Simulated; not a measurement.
# Formation energy and levels of the substitutional impurity Pb_Mg in MgO (Fm-3m)

Charge states of Pb_Mg in MgO (Fm-3m), set against the band edges. Model: a cell of 54 host atoms with 1 Mg taken out and 1 Pb put in.

Main program and level: unnamed code; place-levels on r2SCAN runs: charge-transition levels and formation energies with image-charge correction and potential alignment at the atomic sites; PAW set soft_1.

Experimental background.

For MgO, rocksalt (bulk crystal), “Electronic structure of alkaline earth and post-transition metal oxides” (2009, arxiv:0908.1581) quotes earlier work: band gap (literature experimental gap) 7.83 eV [Literature value based on experiment; other listed experimental values range from 7.7 to …].

## (1) Set-up

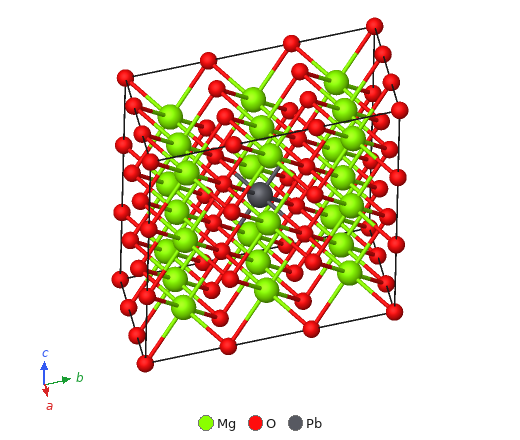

The cell as given, slightly off an axis (magnesium green, oxygen red, lead dark grey). Bonds to atoms that aren't drawn are left out. Some periodic images of atoms are drawn too.

The cell holds 54 atoms: 26 Mg, 27 O and 1 Pb. Cell: a = 8.925 Å, b = 8.925 Å, c = 8.925 Å, α = 60.0°, β = 60.0°, γ = 60.0°. It derives from MgO (space group Fm-3m). Nearest the centre at fractional (0.667, 0.667, 0.333): Pb51 at 0.00 Å, O28 at 2.10 Å, O44 at 2.10 Å, O32 at 2.10 Å, O34 at 2.10 Å, O46 at 2.10 Å, O50 at 2.10 Å, Mg9 at 2.98 Å.

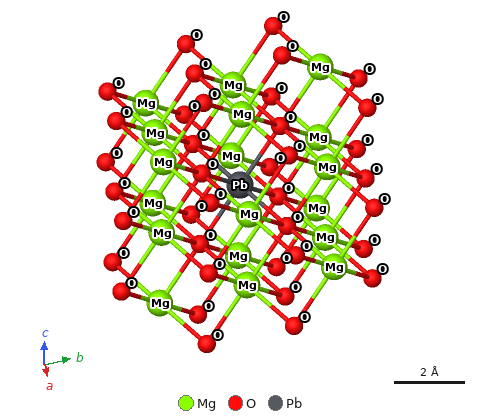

The atoms within 5 Å of the centre.

The host's dielectric constants go in as inputs: 3.24 for the electrons alone, 10.37 with the ions, from a response run on this crystal (DFPT, PBEsol) at that run's own cell.

The cell's shortest repeat is 8.9 Å.

## (2) What was run first

Levels follow from differences of total energies between charge states, each relaxed by itself.

Each atom starts 0.05 Å or so off its site in a random direction: a symmetric start keeps its symmetry, and would miss off-centre moves and Jahn–Teller distortions. Forces are taken at one point at (¼, ¼, ¼). The cell holds 1 electron more than the neutral one, with a uniform background that keeps it neutral on the whole. The electron count is odd, so at least one spin is unpaired; this run locks the moment at 1 μB.

The sampling was tested on the host first: at the k-points planned (1x1x1 shifted 0.25 0.25 0.25) its energy lies 0.020 eV an atom from the dense-mesh value, under the bound of 0.02 eV set for this test; that bounds the host's error, not the defect's.

One state's input; the others differ in charge, spin, start and seed, and in occupations where the table says so.

qm1_M1.relax/input.yaml reads:

```yaml
crystal:
  lattice:
    - [0.0, 6.31124291, 6.31124291]
    - [6.31124291, 0.0, 6.31124291]
    - [6.31124291, 6.31124291, 0.0]
  atoms:
    - { symbol: Mg, position: [0.0, 0.0, 0.0] }
    - { symbol: O, position: [0.16666667, 0.16666667, 0.16666667] }
[... 6 atom lines left out ...]
    - { symbol: Mg, position: [0.0, 0.33333333, 0.33333333] }
[... 3 atom lines left out ...]
    - { symbol: Mg, position: [0.0, 0.66666667, 0.0] }
[... 1 atom line left out ...]
    - { symbol: Mg, position: [0.0, 0.66666667, 0.33333333] }
[... 5 atom lines left out ...]
    - { symbol: Mg, position: [0.33333333, 0.0, 0.33333333] }
[... 6 atom lines left out ...]
    - { symbol: O, position: [0.5, 0.5, 0.5] }
[... 1 atom line left out ...]
    - { symbol: O, position: [0.5, 0.5, 0.83333333] }
[... 1 atom line left out ...]
    - { symbol: O, position: [0.5, 0.83333333, 0.16666667] }
    - { symbol: Mg, position: [0.33333333, 0.66666667, 0.33333333] }
    - { symbol: O, position: [0.5, 0.83333333, 0.5] }
    - { symbol: Mg, position: [0.33333333, 0.66666667, 0.66666667] }
[... 1 atom line left out ...]
    - { symbol: Mg, position: [0.66666667, 0.0, 0.0] }
[... 1 atom line left out ...]
    - { symbol: Mg, position: [0.66666667, 0.0, 0.33333333] }
[... 4 atom lines left out ...]
    - { symbol: O, position: [0.83333333, 0.5, 0.16666667] }
    - { symbol: Mg, position: [0.66666667, 0.33333333, 0.33333333] }
    - { symbol: O, position: [0.83333333, 0.5, 0.5] }
    - { symbol: Mg, position: [0.66666667, 0.33333333, 0.66666667] }
[... 1 atom line left out ...]
    - { symbol: Mg, position: [0.66666667, 0.66666667, 0.0] }
    - { symbol: O, position: [0.83333333, 0.83333333, 0.16666667] }
    - { symbol: Pb, position: [0.66666667, 0.66666667, 0.33333333] }
[... 1 atom line left out ...]
    - { symbol: Mg, position: [0.66666667, 0.66666667, 0.66666667] }
    - { symbol: O, position: [0.83333333, 0.83333333, 0.83333333] }
  host:
    repeats: [3, 3, 3]
    atoms:
      - { symbol: Mg, position: [0.0, 0.0, 0.0] }
      - { symbol: O, position: [0.5, 0.5, 0.5] }
total_charge: -1
basis:
  ecutwfc: 500
  xc_grid: 2
hamiltonian:
  xc: r2scan
  pseudopotentials: { kind: paw, paw: { folder: soft_1 } }
kpoints:
  mp_grid: { grid: [1, 1, 1], shift: [0.25, 0.25, 0.25] }
magnetization:
  spin_polarized: true
  initial_magnetization: 1
  spin_locking: { lock_magnetization: hard }
scf:
  occupations: { method: fixed }
  max_iter: 60
output:
  forces: true
  charged_corrections:
    epsilon: 3.24
    static_epsilon: 10.37
    defect_position: [0.666667, 0.666667, 0.333333]
relax:
  f_tol: 0.02
  max_steps: 80
  random_displacement: { amplitude: 0.05, seed: 6513 }
checkpoint:
  write: "../qm1_M1.relax.run"
  compress: false
  write_wavefunctions: true
  write_every: 100000
```

Run with:

```console
$ dft run input.yaml --threads 4 --pin off --max-ram 7536MiB --backend cpu --events-out ev --progress --plain --runs-dir out
```

Defect states can disperse in a cell of this size, so the energy is taken again at a 2×2×2 shifted mesh, on the relaxed structure.

The run of this state that the levels use, under r2SCAN:

qm1_M1.point/input.yaml reads:

```yaml
crystal:
  checkpoint: "../qm1_M1.relax.run"
  host: checkpoint
total_charge: -1
basis:
  ecutwfc: 500
  xc_grid: 2
hamiltonian:
  xc: r2scan
  pseudopotentials: { kind: paw, paw: { folder: soft_1 } }
kpoints:
  mp_grid: { grid: [2, 2, 2], shift: [0.5, 0.5, 0.5] }
magnetization:
  spin_polarized: true
  initial_magnetization: 1
  spin_locking: { lock_magnetization: hard }
scf:
  occupations: { method: fermi_dirac, width: 0.01 }
  max_iter: 60
output:
  forces: true
  eigenvalues: true
  charged_corrections:
    epsilon: 3.24
    static_epsilon: 10.37
    defect_position: [0.666667, 0.666667, 0.333333]
  eigenstates: { localisation: true }
  populations: true
  efg: {}
  band_densities: [{ bands: [v1, v1] }, { bands: [c1, c1] }]
  write_density: true
  write_potential: true
  volumetric_format: npy
  elf: true
checkpoint:
  read: "../qm1_M1.relax.run"
  write: "../qm1_M1.point.run"
  compress: false
  write_wavefunctions: false
  write_every: 100000
```

Relaxations under r2SCAN at one point at (¼, ¼, ¼); times on 4 threads of Arm Neoverse V2, shared host:

| charge | moment (μB) | occupations | outcome | steps | largest displacement against the far atoms (Å) | time |
| --- | --- | --- | --- | --- | --- | --- |
| −1 | 1 | fixed | converged | 10 | 0.28 | 4.7 min |
| 0 | 0 | fixed | converged | 5 | 0.21 | 64 s |
| +1 | 1 | fixed | converged | 5 | 0.13 | 2.2 min |

Single points under r2SCAN at a 2×2×2 shifted mesh; times on 4 threads of Arm Neoverse V2, shared host:

| charge | moment (μB) | occupations | outcome | time |
| --- | --- | --- | --- | --- |
| −1 | 1 | fermi-dirac | converged | 2.4 min |
| 0 | 0 | fermi-dirac | converged | 53 s |
| +1 | 1 | fermi-dirac | converged | 2 min |

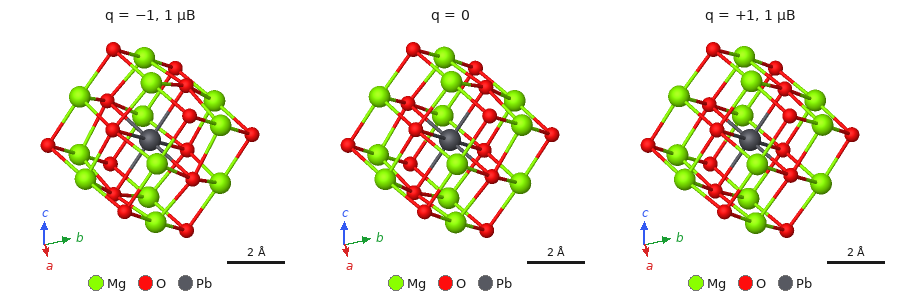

The structures near the centre after relaxation with r2SCAN, by charge.

Distances (Å) from Pb51 to the nearest atoms after relaxation with r2SCAN:

| charge | moment (μB) | 1. | 2. | 3. | 4. | 5. | 6. |
| --- | --- | --- | --- | --- | --- | --- | --- |
| −1 | 1 | O 2.36 | O 2.36 | O 2.36 | O 2.36 | O 2.36 | O 2.36 |
| 0 | 0 | O 2.31 | O 2.31 | O 2.31 | O 2.31 | O 2.31 | O 2.31 |
| +1 | 1 | O 2.24 | O 2.24 | O 2.24 | O 2.24 | O 2.24 | O 2.24 |

## (3) place-levels, r2SCAN

A charged cell interacts with its images and the background, and its potential has another zero than the host's. place-levels removes the first by a point-charge model, screened by the static dielectric constant since the ions have relaxed around the charge, and the second by comparing potentials at atoms far from the defect.

The host is a run of the defect-free crystal in the same cutoffs, grids and k-points, so that basis and sampling errors cancel in part in the differences. The host is run in a cell of 2 atoms on a matching mesh. Its band edges are searched through the zone by a band path, so the gap is smaller than, or equal to, that on the mesh. Chemical potentials are energies per atom of Mg (hcp) and Pb (fcc), run with the same functional and cutoff.

levels.point.yaml reads:

```yaml
host:
  run: host.point.run
states: [qm1_M1.point.run, q0.point.run, qp1_M1.point.run]
geometry_from:
  qm1_M1.point.run: qm1_M1.relax.run
  q0.point.run: q0.relax.run
  qp1_M1.point.run: qp1_M1.relax.run
chemical_potentials:
  Mg:
    energy: -1926.407918
    dataset: "<sha256 of the dataset>"
  Pb:
    energy: -11922.911313
    dataset: "<sha256 of the dataset>"
epsilon: 3.24
static_epsilon: 10.37
vertical:
  - { from: qm1_M1.point.run, to: qm1_M1.point_neutral.run }
  - { from: qp1_M1.point.run, to: qp1_M1.point_neutral.run }
```

Run with:

```console
$ dft place-levels levels.point.yaml -- --threads 4 --pin off --max-ram 7536MiB
```

Numbers of over 12 decimals in the logs are rounded to 6 here.

The program printed:

```text
[... repeated set-up lines and file paths are left out, and long positions are rounded to six places ...]
(+1/0) 2.488 eV above the valence edge, 3.189 eV under the conduction edge
(0/-1) 6.175 eV above the valence edge (+6.568 eV without the band-filling correction), in the conduction band
formation energy of charge +1: +5.294 eV with the Fermi level at the valence edge
formation energy of charge 0: +7.782 eV with the Fermi level at the valence edge
formation energy of charge -1: +13.957 eV with the Fermi level at the valence edge
vertical -1 to 0: no energy, since no alignment is typed
  the change from vertical[0].from (qm1_M1.point.run) to vertical[0].to (qm1_M1.point_neutral.run): by its potential at epsilon 3.24 it stands at 0.667 0.667 0.334, with an rms radius of about 1.7 Å (1.0 1.0 1.0 Å across the planes of the cell's vectors); [...]
vertical +1 to 0: no energy, since no alignment is typed
  the change from vertical[1].from (qp1_M1.point.run) to vertical[1].to (qp1_M1.point_neutral.run): by its potential at epsilon 3.24 it stands at 0.667 0.665 0.334, with an rms radius of about 2.1 Å (1.2 1.2 1.2 Å across the planes of the cell's vectors); [...]
  edges by r2scan, gap 5.678 eV; the host is sampled to repeats of 17.85 Å
  the defect's cells are sampled to repeats of 17.85 Å, like sampling
  charge +1: -77453.6034 eV with its correction of +0.754 eV, at epsilon 10.37, aligned at sites: +0.5020 eV, mean over 21 atomic sites at or beyond 4.46 Å from the defect at [0.6667, 0.6667, 0.3333], with -0.000000 for the charge's moments and without [...]
  charge 0: +0.000 eV for its dipole among its images, +0.000 omitted
  charge -1: -77429.1785 eV with its correction of -0.245 eV, at epsilon 10.37, aligned at sites: +0.4977 eV, mean over 21 atomic sites at or beyond 4.46 Å from the defect at [0.6667, 0.6667, 0.3333], with +0.000000 for the charge's moments and without [...]
  of states[2] (qp1_M1.point.run): its alignment with the host at atomic sites is doubtful: the cell is too small to show whether the defect's potential has decayed: take a larger one; stability_check_not_made
  of states[1] (q0.point.run): its alignment with the host at atomic sites is doubtful: the cell is too small to show whether the defect's potential has decayed: take a larger one
  of states[0] (qm1_M1.point.run): a band-filling correction moves a carrier to the host's band edge, which changes its energy by -0.393 eV; [...]
  of vertical[0].from (qm1_M1.point.run): stability_check_not_made
  of vertical[1].from (qp1_M1.point.run): stability_check_not_made
```

Run time: 0.24 s. Hardware: 4 threads of Arm Neoverse V2, shared host.

Levels between the charges placed, in eV above the valence top:

|  | gap (eV) | (+1/0) | (0/−1) |
| --- | --- | --- | --- |
| r2SCAN | 5.68 | 2.49 | 6.17 |

Corrections by state:

| charge | moment (μB) | image terms and alignment (eV) | band filling (eV) | ε used | over the lowest of its charge, as the program ranks them, band filling apart (eV) |
| --- | --- | --- | --- | --- | --- |
| +1 | 1.0 | 0.754 | - | 10.37 | 0.000 |
| 0 | 0.0 | 0.000 | - | - | 0.000 |
| −1 | 1.0 | -0.245 | -0.393 | 10.37 | 0.000 |

The charged structures listed were also run neutral, and place-levels reads from each pair, by the potential or the spins, how wide the charge is by which they differ; that can be the carrier of either run.

| charge | rms radius (Å) | spread where it is widest against the cell (Å) | wide from (Å) | reading |
| --- | --- | --- | --- | --- |
| +1 | 2.1 | 1.20 | 1.26 | narrow |
| −1 | 1.7 | 0.97 | 1.26 | narrow |

The neutral runs of these pairs need not share the spin of the lowest neutral state, and very wide values only mean spread over the cell.

From the program's caveats on the states, each cut to its opening words:

- charge +1 (1 μB), 0, −1 (1 μB): its alignment with the host at atomic sites is doubtful: the cell is too small to show whether the defect's potential has decayed: take a larger one
- charge +1 (1 μB), −1 (1 μB): flagged: stability check not made
- charge −1 (1 μB): a band-filling correction moves a carrier to the host's band edge, which changes its energy by -0.393 eV

Chemical potentials of the elements' reference phases, run alike. Formation energy by charge state (elemental references; gap 5.68 eV):

| charge | at valence top (eV) | at conduction bottom (eV) | correction included (eV) |
| --- | --- | --- | --- |
| +1 | 5.29 | 10.97 | 0.75 |
| 0 | 7.78 | 7.78 | 0.00 |
| −1 | 13.96 | 8.28 | -0.64 |

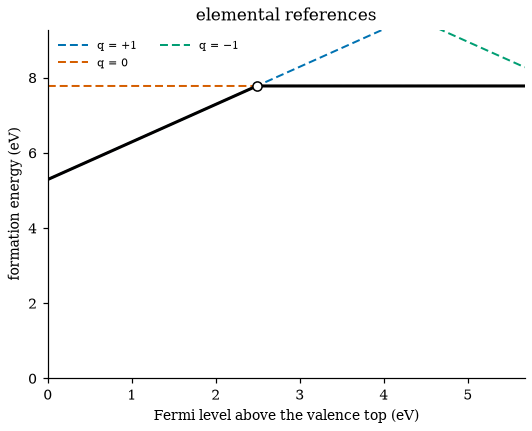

Formation energy against Fermi level; the thick line follows the lowest charge state and circles mark the transition levels.

The charge transition levels (eV, zero at the valence-band top of the host):

|  | conduction bottom | valence top |
| --- | --- | --- |
| Pb_Mg | 5.68 | 0.00 |

|  | level | energy (eV) |
| --- | --- | --- |
| Pb_Mg | (+1/0) | 2.49 |
| Pb_Mg | (0/−1) | 6.17 |

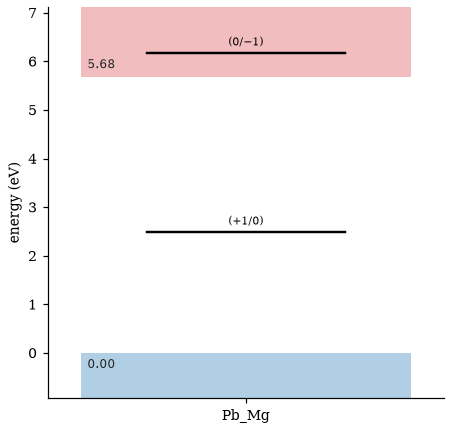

Charge transition levels. Shaded: valence and conduction bands.

## (4) The same at the relaxations' own k-points

The relaxations' own energies give the levels at their sampling, for comparison.

levels.relax_mesh.yaml reads:

```yaml
host:
  run: host.relax.run
states: [qm1_M1.relax.run, q0.relax.run, qp1_M1.relax.run]
chemical_potentials:
  Mg:
    energy: -1926.407918
    dataset: "<sha256 of the dataset>"
  Pb:
    energy: -11922.911313
    dataset: "<sha256 of the dataset>"
```

Run with:

```console
$ dft place-levels levels.relax_mesh.yaml -- --threads 4 --pin off --max-ram 7536MiB
```

The program printed:

```text
(+1/0) 2.370 eV above the valence edge, 3.289 eV under the conduction edge
[...]
formation energy of charge +1: +5.321 eV with the Fermi level at the valence edge
formation energy of charge 0: +7.691 eV with the Fermi level at the valence edge
formation energy of charge -1: +13.913 eV with the Fermi level at the valence edge
  edges by r2scan, gap 5.659 eV; the host is sampled to repeats of 8.93 Å
[... the lines on each state left out ...]
```

Elapsed: 0.07 s, on 4 threads.

Levels between neighbouring charges, in eV above the valence top:

|  | gap (eV) | (+1/0) | (0/−1) |
| --- | --- | --- | --- |
| one point at (¼, ¼, ¼) | 5.66 | 2.37 | 6.22 |
| a 2×2×2 shifted mesh | 5.68 | 2.49 | 6.17 |

Going from one point at (¼, ¼, ¼) to a 2×2×2 shifted mesh moves the levels that carry no band-filling term by up to 0.12 eV and formation energies against the elements by up to 0.09 eV; band-filling terms, which differ between samplings, are in these energies.

## (5) Outcome

```json
{
  "gap of the host": "5.68 eV (r2SCAN)",
  "level (plus 1/0)": "2.49 eV above the valence top",
  "level (0/minus 1)": "6.17 eV above the valence top, past the conduction bottom (6.57 eV above the valence top without the band-filling term)",
  "lowest of the charges placed, just above the valence top (0.02 eV)": "+1",
  "lowest of the charges placed, just below the conduction bottom (0.02 eV)": "0",
  "lowest formation energy at mid-gap of the charges run, elemental references": "7.78 eV"
}
```

In words: Of the charges placed (−1, 0 and +1), the lowest changes at 2.49 eV (+1/0) above the valence top, in a gap of 5.68 eV. Charges above +1 were not placed, so these runs say nothing of levels that involve them. States placed: +1 at 1 μB; 0 at 0 μB; −1 at 1 μB. Other spin states or structures, where not listed, weren't placed. The program finds carriers beyond a band edge of the host and adds a band-filling term at charge −1 (-0.39 eV); steps to such a charge show no bound level, and a defect level inside a band would be read the same way. Pb is taken at its element; compounds, which aren't counted here, bound the chemical potentials and would shift these formation energies. Going from one point at (¼, ¼, ¼) to a 2×2×2 shifted mesh moves the levels that carry no band-filling term by up to 0.12 eV and formation energies against the elements by up to 0.09 eV; band-filling terms, which differ between samplings, are in these energies. The program doubts the alignment of potentials for at least one state, a sign that the cell is small. What this leaves open: the images are only 8.9 Å apart; r2SCAN makes the gap too small and tends to spread out bound carriers; where a gas molecule sets a chemical potential or the host's formation energy, its binding is uncorrected; spin–orbit coupling, which can matter with heavy atoms, is left out; force components of up to 0.21 eV/Å remain in a run at the final settings.

Comparison with the measured values:

```
                             quantity  measured           r2SCAN
band gap (least gap of the host) (eV)      7.83  5.68 (-2.15 eV)
```

Measured values from arxiv:0908.1581 (2009).

How well it matches: The band gap is off by -2.15 eV: a clear miss. Local and semilocal functionals usually give gaps below the measured ones. Zero-point and thermal motion shift the measured gap.

[Logs are printed without paths, hosts, clocks, repeated set-up lines and the standing remarks that a program may print on its own settings, such as how far it seeks lower states.]

[Hosts, paths, dates, database ids (printed as entryN), source tags and the programs' standing remarks are cut or masked in the printed files.]

[Where a table of states has a column of steps, it counts the stored structures, which are thinned; the runs took as many ionic steps or more.]

[A defect's name tells the site on which it was built; relaxed atoms can leave that site.]

[For some hosts the program warned that the k-mesh of the response run may be too coarse for force constants and the static dielectric constant; such warnings are not shown here.]
